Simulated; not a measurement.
## Run report: PbO, band-structure calculation

The run: band-structure calculation of PbO (8 atoms in the cell). Method and program: DFT r2SCAN, scalar-relativistic, plane waves, PAW, no spin polarisation.

The structure derives from an entry of the Crystallography Open Database. Figures and captions count atoms from 1; the log counts them from 0 in places.

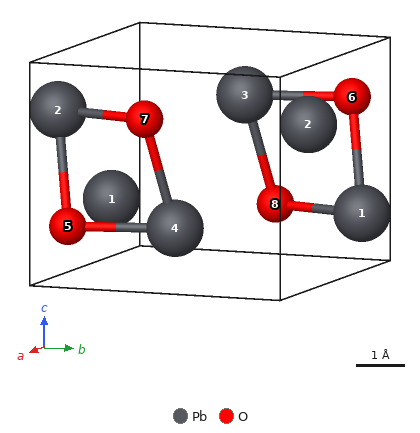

Fig. 1: The structure as given in the input (ball-and-stick view of the cell of the calculation, seen slightly off an axis; atoms are numbered from 1 in the order of the input). An atom can appear more than once, as a periodic image.

Input file:
```yaml
crystal:
  lattice:
    - [6.1555791235, 0.0, 0.0]
    - [0.0, 5.6437021715, 0.0]
    - [0.0, 0.0, 4.7185199935]
  atoms:
    - { symbol: Pb, position: [0.2203458693, -0.0163877369, 0.25] }
    - { symbol: Pb, position: [0.7796541307, 1.0163877369, 0.75] }
    - { symbol: Pb, position: [0.2203458693, 0.5163877369, 0.75] }
    - { symbol: Pb, position: [0.7796541307, 0.4836122631, 0.25] }
    - { symbol: O, position: [0.8739275935, 0.096843204, 0.25] }
    - { symbol: O, position: [0.1260724065, 0.903156796, 0.75] }
    - { symbol: O, position: [0.8739275935, 0.403156796, 0.75] }
    - { symbol: O, position: [0.1260724065, 0.596843204, 0.25] }
basis:
  ecutwfc: 500
kpoints:
  mp_grid: { grid: [4, 4, 6] }
  band_path:
    path:
      - [[0.0, 0.0, 0.0], [0.5, 0.0, 0.0], [0.5, 0.5, 0.0], [0.0, 0.5, 0.0], [0.0, 0.0, 0.0], [0.0, 0.0, 0.5], [0.5, 0.0, 0.5], [0.5, 0.5, 0.5], [0.0, 0.5, 0.5], [0.0, 0.0, 0.5]]
      - [[0.5, 0.0, 0.0], [0.5, 0.0, 0.5]]
      - [[0.0, 0.5, 0.0], [0.0, 0.5, 0.5]]
      - [[0.5, 0.5, 0.0], [0.5, 0.5, 0.5]]
    npoints: 14
hamiltonian:
  xc: r2scan
scf:
  occupations: { method: gaussian, width: 0.02 }
  n_extra_bands: 20
output:
  forces: true
  stress: true
  eigenvalues: true
  populations: true
  dos: { projected: true, de: 0.02, nscf_kmesh: { grid: [6, 6, 9] } }
  bader: true
  write_density: true
  write_potential: true
  elf: true
  volumetric_format: npy
```

Hardware: 4 threads of Intel Xeon @ 2.50GHz (Skylake/Cascade Lake), 189 GiB of memory available, shared host.

Run as:
```bash
dft run input.yaml --threads 4 --pin off --max-ram 10240MiB --backend cpu --events-out ev --progress --plain --runs-dir out
```

The program's output:
```
scf.n_extra_bands = 20 over 40 filled bands (N_el = 80.0): the run solves 60 bands
Engine: dft, x86_64-unknown-linux-gnu
Pseudopotentials: kind: paw
Pseudopotential: Pb, paw, valence charge 14, recommended cutoff 500 eV (meta_gga), Pb.paw
Pseudopotential: O, paw, valence charge 6, recommended cutoff 500 eV (meta_gga), O.paw
Functional definition: r2SCAN
  parameter k0 = 0.174
  parameter k1 = 0.065
  parameter a1 = 4.9479
  exchange = r2scan_x(k0 = k0, k1 = k1, a1 = a1)
  correlation = r2scan_c
Crystal: 8 atoms, lattice volume = 163.923 Å³
Basis set: ecut = 500 eV, 4155 PW (Γ), exchange–correlation on 180×180×144 points (64 copies of the dense FFT grid, shifted against one another)
Bands: 60, of which v1, the nominal top of the filled ones, is band 40 counted from 1 (39 counted from 0)
Symmetry: 8 space group operations
Space group: Pbcm (ITA 57), of the structure as read, at distance tolerance 5.5e-5 Å
k-points: 36 of 96
Non-local potential: Pb, projectors of the file, l = 0: 2, l = 1: 2, l = 2: 2, l = 3: 2
Non-local potential: O, projectors of the file, l = 0: 2, l = 1: 2, l = 2: 1
PAW form: soft (Blöchl's): semilocal exchange-correlation on the pseudo side does not see the compensation charge
PAW frozen core: Pb, regenerated for the run's functional (the file was generated under x = pbe(κ = 0.804, μ = 0.2195149727645171), c = pbe(β = 0.06672455060314922))
PAW frozen core: O, regenerated for the run's functional (the file was generated under x = pbe(κ = 0.804, μ = 0.2195149727645171), c = pbe(β = 0.06672455060314922))
PAW one-centre angular grid: Pb, 590 points (default); XC on 160 Gauss nodes
PAW one-centre angular grid: O, 302 points (default); XC on 160 Gauss nodes
Initial density: superposition of atomic densities (neutral atoms: chi_scale 0, normalization atom), corrected by the library's trained network
Initial wavefunctions: pseudopotential atomic-orbital guess
Functional: x = r2scan, c = r2scan; τ floored in thin density (d = 2e-4 eV/Å³)
SCF iter   1: F=—  HF=-49957.145480 eV  |F-HF|=—  |Δ(HF+E_count)|=         —  Δρ=9.01e-3  dr2=1.20e-1  dr2_τ=1.97e-1  ethr=1.77e-3  ⟨swp⟩=6.9  Hψ=10699  notcnv=0  defer=272
preconditioner: auto → Resta (q_TF=auto, 2.421 Å⁻¹)  ε∞=2.8  [insulator: Δε(μ)=2.670 eV  Ē_g=19.587 eV  σ=0.020 eV  W_gap=1.00  n_scr=34 (ndim 8)  ℏωp=25.9 eV  f_vac=0.054  D(μ)=0.00/eV (n_scr^D=0)  ε∞_Penn≈2.8]
SCF iter   2: F=—  HF=-49957.248635 eV  |F-HF|=—  |Δ(HF+E_count)|=   1.03e-1  Δρ=4.83e-3  dr2=1.84e-2  dr2_τ=3.35e-3  ethr=1.50e-4  ⟨swp⟩=2.7  Hψ=4218  notcnv=0  defer=522
SCF iter   3: F=—  HF=-49957.247915 eV  |F-HF|=—  |Δ(HF+E_count)|=   7.20e-4  Δρ=1.72e-3  dr2=4.59e-3  dr2_τ=4.05e-4  ethr=2.30e-5  ⟨swp⟩=3.0  Hψ=3279  notcnv=0  defer=522
SCF iter   4: F=—  HF=-49957.247644 eV  |F-HF|=—  |Δ(HF+E_count)|=   2.71e-4  Δρ=5.93e-4  dr2=3.46e-4  dr2_τ=5.01e-5  ethr=5.73e-6  ⟨swp⟩=2.2  Hψ=2535  notcnv=0  defer=522
SCF iter   5: F=—  HF=-49957.247679 eV  |F-HF|=—  |Δ(HF+E_count)|=   3.47e-5  Δρ=1.30e-4  dr2=3.09e-5  dr2_τ=2.32e-6  ethr=4.33e-7  ⟨swp⟩=2.0  Hψ=2310  notcnv=0  defer=522
SCF iter   6: F=—  HF=-49957.247672 eV  |F-HF|=—  |Δ(HF+E_count)|=   7.11e-6  Δρ=3.47e-5  dr2=2.14e-6  dr2_τ=9.43e-8  ethr=3.87e-8  ⟨swp⟩=2.4  Hψ=2703  notcnv=0  defer=522
SCF iter   7: F=—  HF=-49957.247673 eV  |F-HF|=—  |Δ(HF+E_count)|=   1.03e-6  Δρ=7.26e-6  dr2=1.23e-7  dr2_τ=6.40e-9  ethr=2.67e-9  ⟨swp⟩=2.8  Hψ=3006  notcnv=0  defer=522
SCF iter   8: F=-49957.247673 eV  HF=-49957.247673 eV  |F-HF|=1.17e-8  |Δ(HF+E_count)|=   2.66e-8  Δρ=3.13e-6  dr2=1.93e-8  dr2_τ=6.72e-10  ethr=1.25e-10  ⟨swp⟩=20.1  Hψ=19224  notcnv=0
SCF 1 converged in 8 iterations: F = -49957.247673 eV  dr2 = 1.93e-8
  greatest PAW one-centre occupation: 0.982 electrons in one spin orbital (limit 2), on the Pb atom at site 3 (counted from 0), in its partial waves of l = 2
```

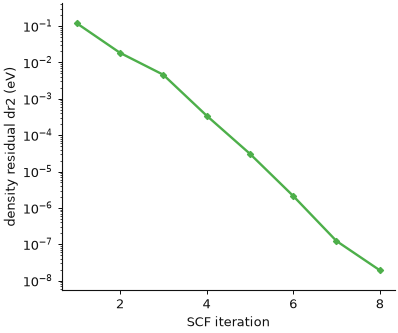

Fig. 2: Convergence of the self-consistent field: density residual dr2 against the SCF iteration. The residual falls at every step.

```
NSCF: frozen V_eff on 172 k-points
NSCF: frozen V_eff on 80 k-points
SCF converged after 8 iterations
Free energy (F): -49957.247673 eV
Harris-Foulkes:  -49957.247673 eV  (|F-HF|=1.17e-8)
Internal energy: -49957.247673 eV  (E = F + TS)
E sigma→0 (E₀):  -49957.247673 eV
Fermi energy:    8.545473 eV
--- Per-component energies (eV) ---
  E_band       = -294.722703
  E_kinetic    = 1855.689736
  E_local      = -6694.087744  (includes V_loc(G=0)·N_el)
  E_nonlocal   = 1597.485413
  E_hartree    = 2700.593589
  E_xc         = -1125.307457
  E_vxc        = -1000.941036  (∫ρ·V_xc dr)
  E_paw        = -42376.802527  (= ΣΔE_a)
  E_vpaw       = -1523.479845  (= ΣTr[D̂ρ^β])
  E_aug_tail   = 0.004030  (compensation charges beyond the density's cutoff)
  E_vtau       = 69.416426  (kinetic-family band-sum trace: ∫τ·v_τ [+ j·A + Jᵃ·Aᵃ] dr)
  E_ewald      = -5918.556958
  E_core_change = 3.734246  (= ΣΔE_core)
  E_smearing   = -0.000000  (= −TS)
  E_closure    = -0.000000  (closes the sum)
  Σ components = -49957.247673   (vs F -49957.247673, Δ=0.00e0)
--- Forces (eV/Å), atoms counted from 1 ---
  atom   1  Pb     0.00036434    -0.00054588     0.00000000
  atom   2  Pb    -0.00036434     0.00054588     0.00000000
  atom   3  Pb     0.00036434     0.00054588     0.00000000
  atom   4  Pb    -0.00036434    -0.00054588     0.00000000
  atom   5  O      0.00084465     0.00047767     0.00000000
  atom   6  O     -0.00084465    -0.00047767     0.00000000
  atom   7  O      0.00084465    -0.00047767     0.00000000
  atom   8  O     -0.00084465     0.00047767     0.00000000
  max |Σ_I F_I| component: 4.34e-19 eV/Å
--- Stress (GPa, compression-positive) ---
        0.004815       0.000000       0.000000
        0.000000      -0.005971       0.000000
        0.000000       0.000000      -0.001764
  P = ⅓ Tr σ = -0.0010 GPa (-0.010 kbar)
--- Band table (eV; the first three rows and the last of 36) ---
  k-point 0: bands = ["-11.4070", "-11.2664", "-11.1454", "-11.0294", "-8.7968", "-8.7434", "-8.7399", "-8.7216", "-8.6763", "-8.6589", "-8.6521", "-8.6041", "-8.5793", "-8.5668", "-8.5189", "-8.5117", "-8.5109", "-8.5050", "-8.4931", "-8.4798", "-8.4534", "-7.5702", "-7.5667", "-7.4653", "0.1903", "0.6683", "1.2382", "1.6369", "2.7117", "3.2844", "3.3791", "4.3603", "4.6287", "5.2654", "5.3316", "5.3793", "5.9182", "6.0377", "6.9912", "7.2457", "10.7949", "11.2277", "12.4875", "12.6712", "13.1353", "13.6512", "14.6451", "15.0265", "15.3618", "15.5095", "16.0205", "16.1552", "17.0089", "17.6320", "17.7873", "17.8297", "18.7906", "19.0223", "19.4310", "20.2839"]
  k-point 1: bands = ["-11.3458", "-11.2299", "-11.1230", "-11.0176", "-8.7805", "-8.7365", "-8.7348", "-8.7107", "-8.6664", "-8.6568", "-8.6539", "-8.6058", "-8.5829", "-8.5732", "-8.5327", "-8.5205", "-8.5106", "-8.5059", "-8.4975", "-8.4969", "-8.4472", "-7.5952", "-7.5926", "-7.5896", "0.0254", "0.3631", "1.1381", "1.1412", "3.3491", "3.3703", "3.5383", "4.7960", "5.0274", "5.0755", "5.2042", "5.4076", "5.9407", "6.3881", "6.7876", "7.2324", "10.8721", "11.4439", "12.2223", "12.8096", "12.9344", "13.4736", "14.2510", "14.7773", "15.0449", "15.1012", "15.4239", "15.5096", "17.1260", "17.9587", "18.6339", "18.9248", "19.2585", "19.4131", "19.9500", "20.2169"]
  k-point 2: bands = ["-11.2007", "-11.1481", "-11.0837", "-11.0098", "-8.7349", "-8.7232", "-8.7228", "-8.6765", "-8.6600", "-8.6541", "-8.6375", "-8.6067", "-8.5902", "-8.5885", "-8.5668", "-8.5439", "-8.5330", "-8.5139", "-8.5105", "-8.5082", "-8.3978", "-7.9052", "-7.6406", "-7.6389", "-0.2663", "-0.1241", "0.7165", "0.8817", "3.6228", "3.6317", "4.5083", "4.8199", "5.0915", "5.1071", "5.7295", "5.7449", "6.2437", "6.3194", "6.7034", "7.1807", "11.1445", "12.0405", "12.0583", "12.4780", "12.7645", "13.0863", "13.1266", "13.8584", "13.8820", "14.9818", "15.0973", "15.5972", "17.4114", "18.5695", "19.0234", "19.5937", "20.3773", "20.6277", "20.9197", "20.9658"]
  k-point 35: bands = ["-11.0468", "-11.0468", "-11.0468", "-11.0468", "-8.7155", "-8.7155", "-8.7155", "-8.7155", "-8.6570", "-8.6570", "-8.6570", "-8.6570", "-8.5373", "-8.5373", "-8.5373", "-8.5373", "-8.5045", "-8.5045", "-8.5045", "-8.5045", "-8.0330", "-8.0330", "-8.0330", "-8.0330", "-0.0807", "-0.0807", "-0.0807", "-0.0807", "4.9710", "4.9710", "4.9710", "4.9710", "5.6822", "5.6822", "5.6822", "5.6822", "6.6210", "6.6210", "6.6210", "6.6210", "10.1158", "10.1158", "10.1158", "10.1158", "14.5727", "14.5727", "14.5727", "14.5727", "15.4409", "15.4409", "15.4409", "15.4409", "17.8510", "17.8510", "17.8510", "17.8510", "19.6824", "19.6824", "19.6824", "19.6824"]
--- Löwdin populations: 8 sites ---
  site symbol       q [e]
     0     Pb     13.1125
     1     Pb     13.1125
     2     Pb     13.1125
     3     Pb     13.1125
     4      O      6.8074
     5      O      6.8074
     6      O      6.8074
     7      O      6.8074
  spilling = 0.004005 (of n_electrons = 80.000000)
--- Bader charges: 8 sites ---
  site symbol  charge [e]  shift [e]
     0     Pb      1.2394     0.0001
     1     Pb      1.2394     0.0001
     2     Pb      1.2393     0.0001
     3     Pb      1.2393     0.0001
     4      O     -1.2393     0.0001
     5      O     -1.2393     0.0001
     6      O     -1.2394     0.0001
     7      O     -1.2394     0.0001
  estimated error of the sums over rays = 2.3e-4 e
```

File bader_charges.tsv:
```
# site	symbol	x_ang	y_ang	z_ang	partial_charge_e	electrons	volume_ang3	relative_density_drop	shared_charge_e	partial_wave_shift_e
# quadrature_error_electrons = 2.3e-4
0	Pb	1.3564	-0.0925	1.1796	1.23935	80.76065	26.81	-	1.23935	0.00010
1	Pb	4.7992	5.7362	3.5389	1.23936	80.76064	26.81	-	1.23936	0.00010
2	Pb	1.3564	2.9143	3.5389	1.23934	80.76066	26.81	-	1.23934	0.00010
3	Pb	4.7992	2.7294	1.1796	1.23935	80.76065	26.81	-	1.23935	0.00010
4	O	5.3795	0.5466	1.1796	-1.23934	9.23934	14.17	-	-1.23934	0.00010
5	O	0.7760	5.0971	3.5389	-1.23934	9.23934	14.17	-	-1.23934	0.00010
6	O	5.3795	2.2753	3.5389	-1.23936	9.23936	14.17	-	-1.23936	0.00010
7	O	0.7760	3.3684	1.1796	-1.23935	9.23935	14.17	-	-1.23935	0.00010
```

File populations.tsv:
```
# site	symbol	l	j	q
# orbitals = lowdin
# n_electrons = 80.000000
# spilling = 0.004005
0	Pb	0_6S	-	1.756645
0	Pb	1_6P	-	1.368070
0	Pb	2_5D	-	9.987775
1	Pb	0_6S	-	1.756645
1	Pb	1_6P	-	1.368070
1	Pb	2_5D	-	9.987775
2	Pb	0_6S	-	1.756645
2	Pb	1_6P	-	1.368070
2	Pb	2_5D	-	9.987775
3	Pb	0_6S	-	1.756645
3	Pb	1_6P	-	1.368070
3	Pb	2_5D	-	9.987775
4	O	0_2S	-	1.800703
4	O	1_2P	-	5.006703
5	O	0_2S	-	1.800703
5	O	1_2P	-	5.006703
6	O	0_2S	-	1.800703
6	O	1_2P	-	5.006703
7	O	0_2S	-	1.800703
7	O	1_2P	-	5.006703
```

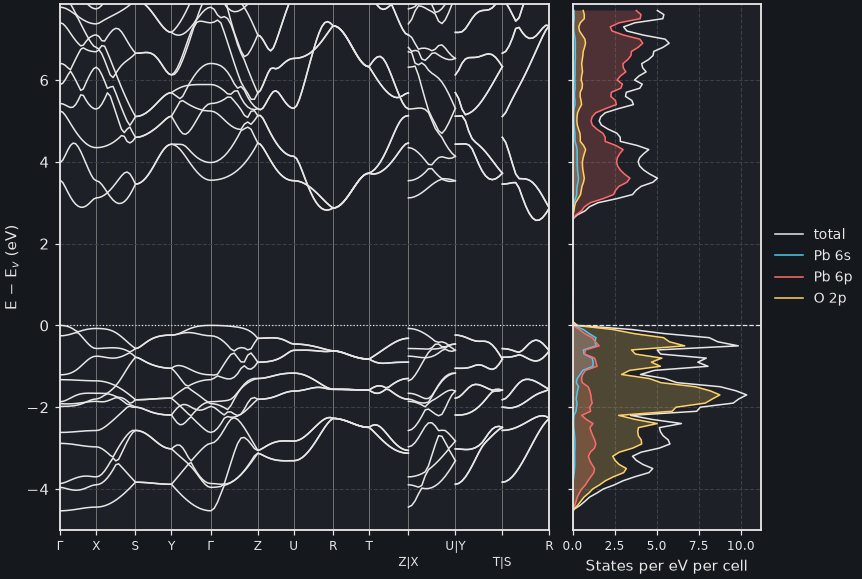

Fig. 3: Band structure along Γ–X–S–Y–Γ–Z–U–R–T–Z|X–U|Y–T|S–R and density of states (projected on Löwdin-orthogonalised atomic shells), with energies from the valence-band top. There is a gap of 2.57 eV on this path, indirect, from Γ to between S and R.

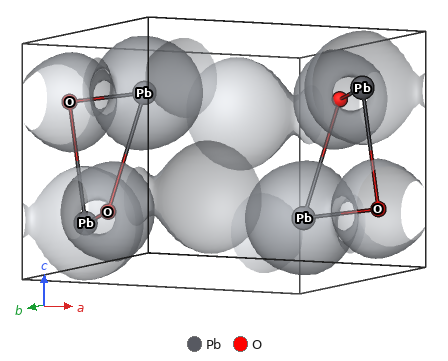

Fig. 4: Isosurface of the valence pseudo-density at 0.4 e/Å³ (grey), seen at an oblique angle. Sticks mark near contacts. The outline is the cell set on symmetry axes. At this value the density is joined into chains; it holds about 80 % of the electrons treated as valence (semicore included). It is pinched off along the Pb–O (2.47 Å) contacts. On the grid the lowest density along these lines, outside the cores, is 0.53 e/Å³ (Pb–O, 2.23 Å) and 0.32 e/Å³ (Pb–O, 2.47 Å). In a PAW calculation such maps are meaningful between the atoms, not at the nuclei.

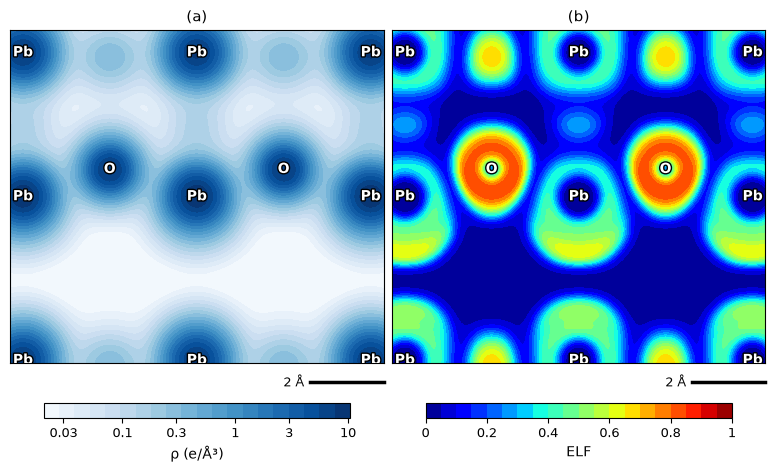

Fig. 5: (a) valence electron density; (b) electron localisation function on the (11̄0) plane of the conventional cell. The section cuts through Pb and O sites. Pb–O (2.47 Å): ρ is about 0.33 e/Å³ halfway; the ELF is about 0.15 at the midpoint (a largely ionic contact). Away from the nuclei the density in this plane falls to 0.02 e/Å³ at its lowest.

Key numbers:

- outcome: converged
- space group (tolerance 0.01 Å): Pbcm (57)
- electrons treated: 80
- free energy: −49957.2477 eV
- Fermi energy: 8.545 eV
- gap on the k-point mesh: 2.60 eV
- gap on the band path: 2.57 eV
- pressure: 0.00 GPa
- largest force (length of the vector): 0.001 eV/Å
- wall time: 1.8 min (CPU time 7 min)
- peak memory: 1.6 GiB

Remarks:

Spin–orbit coupling is left out, which matters for Pb.
